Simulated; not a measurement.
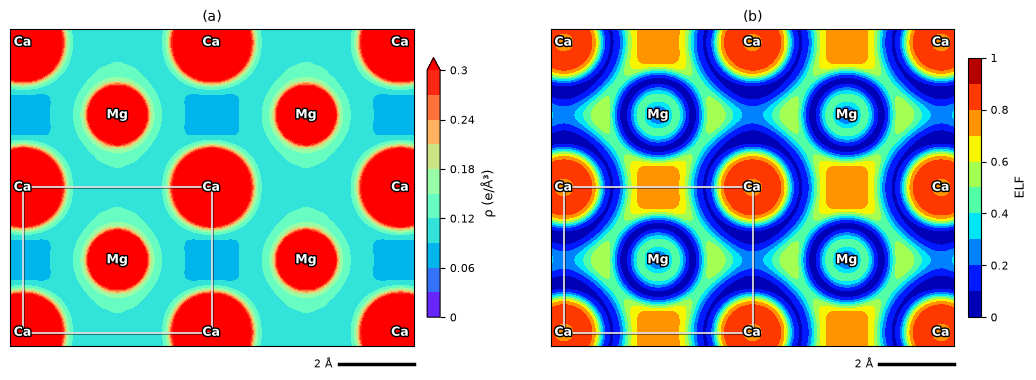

Figure 1: CaMg. (a) valence charge density (pseudo); (b) electron localisation function on the (100) plane of the conventional cell.

Space group Cmmm; a structure from a database of computed crystals, not necessarily the ambient phase; changed on purpose from its base cell (engineering shear strain xy -0.0600, equal normal strain along x and y -0.1100); computed pressure about 10 GPa in this cell.

Theory: DFT LDA, scalar-relativistic, plane waves, PAW.

Core electrons are frozen (PAW), and the valence fields are smoothed inside the atomic spheres.

```
Ca Mg
1.0
     3.31811    3.31811    0.00000
    -3.54961    3.54961    0.00000
     0.00000    0.00000    3.85827
Ca Mg
2 2
Direct
  0.00000 0.00000 0.00000
  0.50000 0.50000 0.00000
  0.00000 0.50000 0.50000
  0.50000 0.00000 0.50000
```

> What does the map show?

- The plane passes through Ca and Mg nuclei.
- Ca–Mg (3.17 Å): ρ is about 0.1 e/Å³ halfway; the ELF is about 0.30 at the midpoint; no shared electron pair shows on this line.
- Between the atoms the lowest density in this plane is 0.07 e/Å³.
- The features right at Ca lie inside the PAW spheres, where the map follows smoothed inner orbitals and isn't to be read closely.

> Metal or insulator at this level of theory?

It is gapless in this calculation (a metal or semimetal).

Timing: the LDA single point behind this (2 atoms in its input) needed 9.7 s (wall time) on one thread of Intel Xeon Platinum 8488C (Sapphire Rapids), with a peak memory of 0.52 GiB. Command: `dft run input.yaml --threads 1 --pin off --max-ram 2048MiB --backend cpu --events-out ev --progress --plain --runs-dir out`. The host was shared, so the time is rough. The program was a development build.
